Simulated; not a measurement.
Al2O3: single-point calculation

System: Al2O3 (R32, 5 atoms in the cell).
Method: DFT, PBE, plane waves, PAW, no spin polarisation.

The structure was made by a generator, so it may or may not be a known phase.

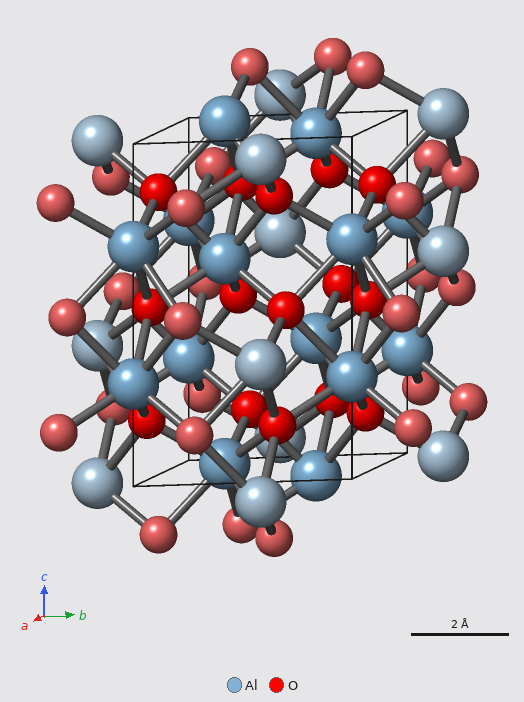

Fig. 1: The structure (ball-and-stick view of the cell 3 times as large as that of the calculation, set on its symmetry axes, seen slightly off an axis; neighbours outside the cell are drawn fainter). Near neighbours in the crystal (not all of them lie inside the picture): Al has 6 O at 1.90 to 2.03 Å; O has 4 Al at 1.90 to 2.03 Å.

## The input
```yaml
crystal:
  lattice:
    - [2.358496909, 1.3616788253, 2.3859612841]
    - [-2.358496909, 1.3616788253, 2.3859612841]
    - [0.0, -2.7233576507, 2.3859612841]
  atoms:
    - { symbol: Al, position: [0.2993719317, 0.2993719317, 0.2993719317] }
    - { symbol: Al, position: [0.7006280683, 0.7006280683, 0.7006280683] }
    - { symbol: O, position: [0.1971680013, 0.8028319987, 0.5] }
    - { symbol: O, position: [0.5, 0.1971680013, 0.8028319987] }
    - { symbol: O, position: [0.8028319987, 0.5, 0.1971680013] }
kpoints:
  mp_grid: { grid: [6, 6, 6] }
hamiltonian:
  xc: pbe
  pseudopotentials: { kind: paw, source: dft }
scf:
  occupations: { method: gaussian, width: 0.02 }
  initial_density: { chi_scale: 0.0 }
output:
  forces: true
  eigenvalues: true
  stress: true
```

Command:
```bash
dft run input.yaml --threads 1 --pin off --max-ram 2560MiB --backend cpu --events-out ev --progress --plain --runs-dir out
```

## Log
```
Engine: dft, aarch64-unknown-linux-gnu
Pseudopotentials: kind: paw
Pseudopotential: Al, paw, valence charge 11, recommended cutoff 900 eV (normal), Al.paw
Pseudopotential: O, paw, valence charge 6, recommended cutoff 930 eV (normal), O.paw
Functional definition: PBE
  parameter kappa = 0.804
  parameter beta = 0.06672455060314922
  exchange = pbe_x(kappa = kappa, mu = beta*pi^2/3)
  correlation = pbe_c(beta = beta)
Crystal: 5 atoms, lattice volume = 45.975 Å³
Basis set: ecut = 930 eV, 2927 PW (Γ), exchange–correlation on 90×90×90 points (8 copies of the dense FFT grid, shifted against one another)
Bands: 25, of which v1, the nominal top of the filled ones, is band 20 counted from 1 (19 counted from 0)
Symmetry: 6 space group operations
Space group: R32 (ITA 155), of the structure as read, at distance tolerance 3.6e-5 Å
k-points: 32 of 216 (time reversal used)
Non-local potential: Al, projectors of the file, l = 0: 2, l = 1: 2, l = 2: 1
Non-local potential: O, projectors of the file, l = 0: 2, l = 1: 2, l = 2: 1
PAW form: soft (Blöchl's): semilocal exchange-correlation on the pseudo side does not see the compensation charge
PAW one-centre angular grid: Al, 110 points (default); XC on 64 Gauss nodes
PAW one-centre angular grid: O, 110 points (default); XC on 64 Gauss nodes
Initial density: superposition of atomic densities (chi_scale 0, normalization cell)
Initial wavefunctions: pseudopotential atomic-orbital guess
Functional: x = pbe(κ = 0.804, μ = 0.2195149727645171), c = pbe(β = 0.06672455060314922)
SCF iter   1: F=—  HF=-6574.434005 eV  |F-HF|=—  |Δ(HF+E_count)|=         —  Δρ=1.85e-1  dr2=1.51e1  ethr=3.10e-3  ⟨swp⟩=7.3  Hψ=4056  notcnv=0
preconditioner: auto → Resta (q_TF=auto, 2.666 Å⁻¹)  ε∞=3.4  [insulator: Δε(μ)=5.494 eV  Ē_g=17.259 eV  σ=0.020 eV  W_gap=1.00  n_scr=20 (ndim 8)  ℏωp=26.8 eV  f_vac=0.000  D(μ)=0.00/eV (n_scr^D=0)  ε∞_Penn≈3.4]
SCF iter   2: F=—  HF=-6570.035660 eV  |F-HF|=—  |Δ(HF+E_count)|=    4.40e0  Δρ=5.50e-2  dr2=7.68e-1  ethr=3.10e-3  ⟨swp⟩=3.7  Hψ=1733  notcnv=0  defer=32
SCF iter   3: F=—  HF=-6569.930546 eV  |F-HF|=—  |Δ(HF+E_count)|=   1.05e-1  Δρ=2.94e-2  dr2=2.33e-1  ethr=1.92e-3  ⟨swp⟩=2.0  Hψ=1103  notcnv=0  defer=32
SCF iter   4: F=—  HF=-6569.917542 eV  |F-HF|=—  |Δ(HF+E_count)|=   1.30e-2  Δρ=2.62e-3  dr2=1.83e-3  ethr=5.83e-4  ⟨swp⟩=3.4  Hψ=1292  notcnv=0  defer=32
SCF iter   5: F=—  HF=-6569.920000 eV  |F-HF|=—  |Δ(HF+E_count)|=   2.46e-3  Δρ=4.97e-4  dr2=8.49e-5  ethr=4.58e-6  ⟨swp⟩=2.3  Hψ=1289  notcnv=0
automatic band count: iteration 5 solves 24 bands in place of 25: the levels show a gap, and the empty bands left out lie too high to hold charge; the band table lists the bands solved (type scf.n_extra_bands for more)
SCF iter   6: F=—  HF=-6569.920069 eV  |F-HF|=—  |Δ(HF+E_count)|=   6.89e-5  Δρ=1.16e-4  dr2=6.19e-6  ethr=2.12e-7  ⟨swp⟩=2.3  Hψ=1201  notcnv=0
SCF iter   7: F=—  HF=-6569.920073 eV  |F-HF|=—  |Δ(HF+E_count)|=   4.43e-6  Δρ=4.13e-5  dr2=3.52e-7  ethr=1.55e-8  ⟨swp⟩=2.0  Hψ=1400  notcnv=0
SCF iter   8: F=-6569.920073 eV  HF=-6569.920073 eV  |F-HF|=2.14e-8  |Δ(HF+E_count)|=   1.53e-7  Δρ=8.22e-6  dr2=2.29e-8  ethr=2.50e-10  ⟨swp⟩=7.6  Hψ=4084  notcnv=0
SCF 1 converged in 8 iterations: F = -6569.920073 eV  dr2 = 2.29e-8
  greatest PAW one-centre occupation: 0.988 electrons in one spin orbital (limit 2), on the Al atom at site 1 (counted from 0), in its partial waves of l = 0
SCF converged after 8 iterations
Free energy (F): -6569.920073 eV
Harris-Foulkes:  -6569.920073 eV  (|F-HF|=2.14e-8)
Internal energy: -6569.920073 eV  (E = F + TS)
E sigma→0 (E₀):  -6569.920073 eV
Fermi energy:    11.164014 eV
--- Per-component energies (eV) ---
  E_band       = -962.346984
  E_kinetic    = 1236.243873
  E_local      = -5791.620595  (includes V_loc(G=0)·N_el)
  E_nonlocal   = 931.871996
  E_hartree    = 1674.144510
  E_xc         = -411.212870
  E_vxc        = -531.023520  (∫ρ·V_xc dr)
  E_paw        = -1077.211178  (= ΣΔE_a)
  E_vpaw       = -156.104629  (= ΣTr[D̂ρ^β])
  E_aug_tail   = -0.000066  (compensation charges beyond the density's cutoff)
  E_ewald      = -3132.135743
  E_smearing   = -0.000000  (= −TS)
  E_closure    = -0.000000  (closes the sum)
  Σ components = -6569.920073   (vs F -6569.920073, Δ=0.00e0)
--- Forces (eV/Å), atoms counted from 1 ---
  atom   1  Al     0.00000000    -0.00000000     0.00098626
  atom   2  Al     0.00000000     0.00000000    -0.00098626
  atom   3  O     -0.00117607    -0.00000000     0.00000000
  atom   4  O      0.00058803    -0.00101850    -0.00000000
  atom   5  O      0.00058803     0.00101850     0.00000000
  max |Σ_I F_I| component: 1.07e-16 eV/Å
--- Stress (GPa, compression-positive) ---
        0.039669       0.000000       0.000000
        0.000000       0.039669      -0.000000
        0.000000      -0.000000       0.136170
  P = ⅓ Tr σ = 0.0718 GPa (0.718 kbar)
--- Band table (eV; the first three rows and the last of 32) ---
  k-point 0: bands = ["-92.5606", "-92.5576", "-54.0570", "-54.0570", "-54.0442", "-54.0442", "-53.9983", "-53.9933", "-10.4152", "-7.3440", "-7.3440", "4.1559", "4.1559", "4.1870", "5.5578", "6.0824", "6.0824", "8.0856", "8.0856", "8.4668", "12.8494", "16.7770", "16.7770", "17.9581"]
  k-point 1: bands = ["-92.5604", "-92.5578", "-54.0569", "-54.0564", "-54.0450", "-54.0442", "-53.9984", "-53.9934", "-10.2503", "-7.6889", "-7.1795", "3.4895", "4.1438", "4.5737", "5.6537", "6.0190", "6.7832", "7.3969", "7.9956", "8.3147", "13.6897", "15.9424", "17.2563", "18.6059"]
  k-point 2: bands = ["-92.5600", "-92.5582", "-54.0568", "-54.0550", "-54.0469", "-54.0443", "-53.9985", "-53.9935", "-9.7998", "-8.2460", "-7.1103", "3.1878", "4.1139", "4.3971", "5.9084", "6.3788", "6.4178", "7.3766", "7.8477", "8.1116", "14.9695", "15.4578", "17.5168", "19.8313"]
  k-point 31: bands = ["-92.5599", "-92.5581", "-54.0572", "-54.0572", "-54.0451", "-54.0451", "-54.0013", "-53.9921", "-8.4652", "-8.0709", "-8.0709", "1.1969", "2.9894", "4.1098", "4.1098", "5.5646", "7.6163", "7.6163", "9.0833", "9.0833", "18.0392", "18.0392", "18.5492", "19.2919"]
```

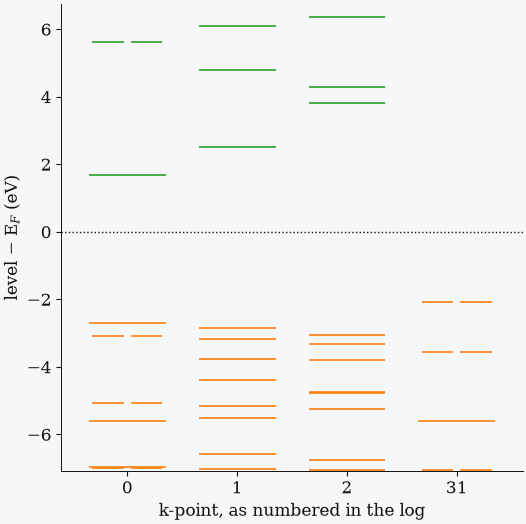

Fig. 2: Kohn–Sham levels near the Fermi level (dotted) at the few k-points that the log prints; levels within 0.02 eV of each other stand side by side. Among these points the highest filled and lowest empty levels are 3.77 eV apart; the gap on the full mesh, 3.37 eV, has an edge at a point that isn't printed.

## Results in brief

- outcome: converged
- space group (tolerance 0.01 Å): R32 (155)
- electrons treated: 40
- free energy: −6569.9201 eV
- Fermi energy: 11.164 eV
- gap on the k-point mesh: 3.37 eV
- pressure: 0.07 GPa
- largest force (length of the vector): 0.001 eV/Å
- hardware: 1 thread of Arm Neoverse V1, 24 GiB of memory available, shared host
- wall time: 11 s
- peak memory: 0.35 GiB

## Notes

Settings chosen away from the usual ones: scf.initial_density.chi_scale set to 0.0; hamiltonian.pseudopotentials set to {"kind": "paw", "source": "dft"}; basis.ecutwfc removed.
